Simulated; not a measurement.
**Single-point calculation, with input and output: CH₅OSi (charge +1)**

CH₅OSi, charge +1, computed with RKS PBE-D4/def2-TZVPP.

The geometry comes from this level: PBE0-D4/def2-TZVP.

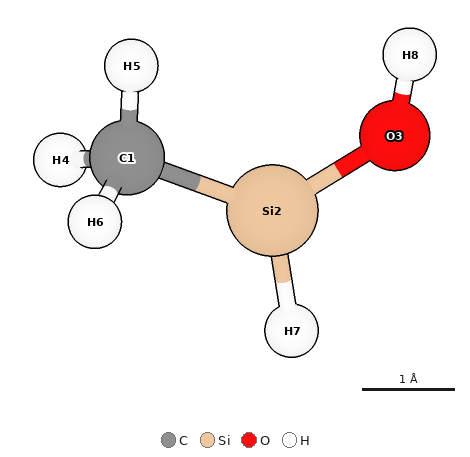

The structure as given in the input (ball-and-stick view, seen at a tilt; atoms are numbered from 1 in the order of the input). Bond lengths as drawn: C–H 1.09 to 1.10 Å, C–Si 1.81 Å, H–O 0.96 Å, H–Si 1.47 Å and O–Si 1.57 Å.

Results in brief

| quantity | value |
| --- | --- |
| outcome | converged |
| total energy | −11030.3940 eV |
| mean-field energy | −11030.2960 eV |
| dispersion energy | −0.0980 eV |
| SCF solution under orbital rotations | stable |
| hardware | 2 threads of Arm Neoverse V2, 23 GiB of memory available, shared host |
| wall time | 1.6 s (CPU time 3 s) |
| peak memory | 0.16 GiB |

Input file
```yaml
crystal:
  periodic: [false, false, false]
  atoms:
    - {symbol: C, position_ang: [-0.752803, 0.795086, 0.011806]}
    - {symbol: Si, position_ang: [0.662533, -0.273318, -0.349048]}
    - {symbol: O, position_ang: [1.011199, -1.606369, 0.411471]}
    - {symbol: H, position_ang: [-0.381730, 1.799719, 0.252276]}
    - {symbol: H, position_ang: [-1.371784, 0.425532, 0.830638]}
    - {symbol: H, position_ang: [-1.360695, 0.892824, -0.896852]}
    - {symbol: H, position_ang: [1.646376, -0.005151, -1.403715]}
    - {symbol: H, position_ang: [0.546905, -2.028322, 1.143421]}
basis:
  gaussian: {orbitals: def2-TZVPP}
total_charge: 1
hamiltonian: {xc: pbe, dispersion: d4}
```

Launched with:
```bash
dft run in.yaml --threads 2 --pin off --events-out ev --progress --plain --max-ram 4352MiB
```

What the program printed
```
Functional definition: PBE
  name "PBE"
  cite "Perdew, Burke & Ernzerhof, Phys. Rev. Lett. 77, 3865 (1996) doi:10.1103/PhysRevLett.77.3865"
  parent pbe
  parameter kappa = 0.804
  parameter beta = 0.06672455060314922
  exchange = pbe_x(kappa = kappa, mu = beta*pi^2/3)
  correlation = pbe_c(beta = beta)
914 factors; their error is unknown
mean field evaluation 1: about -11005.5779 eV, gradient 1.2e2 eV
mean field evaluation 2: about -10920.6104 eV, gradient 2.0e2 eV
mean field evaluation 4: about -11028.8601 eV, gradient 2.6e1 eV
mean field evaluation 8: about -11030.3201 eV, gradient 2.3e-1 eV
mean field evaluation 16: about -11030.2960 eV, gradient 1.3e-4 eV
mean field -11030.29596941 eV, -405.3559002726 hartree, gradient 3.5e-5 eV, S^2 0.000000; 0 other end points of the search recorded, 0 dependent functions left out
reference -11030.29600554 eV, -405.3559016004 hartree; 16, 16 occupied and 158, 158 virtual orbitals, 914 factors
Total energy: -11030.39398739 eV, -405.3595023669 hartree
```
